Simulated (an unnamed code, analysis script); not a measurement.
# CaMn₂P₂: fixed-moment calculation

CaMn₂P₂, trigonal, space group P3̄m1 (No. 164), a = 3.795 Å and c = 6.782 Å. The total spin moment was held at a series of values (the cell holds 5 atoms), calculated in the unnamed code with the PBEsol functional (a plane-wave cutoff of 420 eV and 12 × 12 × 6 k-points). The second plot shows the slope dE/dM, which is the magnetic field needed to hold each moment. Energies count from the state without a moment.

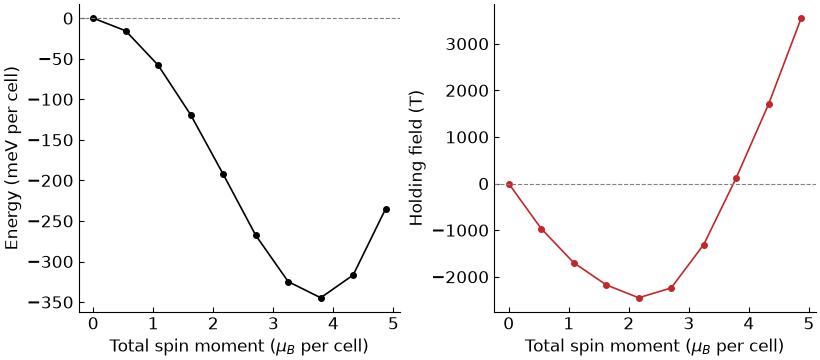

The energy falls as soon as a moment forms, so the state without spin is unstable, as by Stoner's criterion. A run with a free moment settles at 3.75 μB per cell, where the slope vanishes. The lowest point of the curve is 345 meV below the state without spin. Holding 4.87 μB would take about 3500 T. Only uniform moments are compared here, while the real crystal is an antiferromagnet below about 70 K (arXiv:2105.02394). The cell is a computed one from the Materials Project, not a measured one.

Wall times in the study that this comes from, which may hold more runs than are used here (unnamed code, CaMn2P2, 5 atoms, k-mesh 12×12×6, cutoff 420 eV), on shared hosts:

| run | level | hardware | runs | wall time |
| --- | --- | --- | --- | --- |
| SCF, from a saved state | PBEsol, spin-polarised | 2 threads of Intel Xeon at 2.50GHz (Skylake/Cascade Lake) | 1 | 54 s |
| SCF | PBEsol | 1 thread of Intel Xeon at 2.50GHz (Skylake/Cascade Lake) | 2 | 41 to 44 s each |
| SCF | PBEsol, spin-polarised | 1 thread of Intel Xeon at 2.50GHz (Skylake/Cascade Lake) | 13 | 76 s to 2 min each |

Each time is that of one step. Some steps read the files of earlier runs, which need not all be listed here.
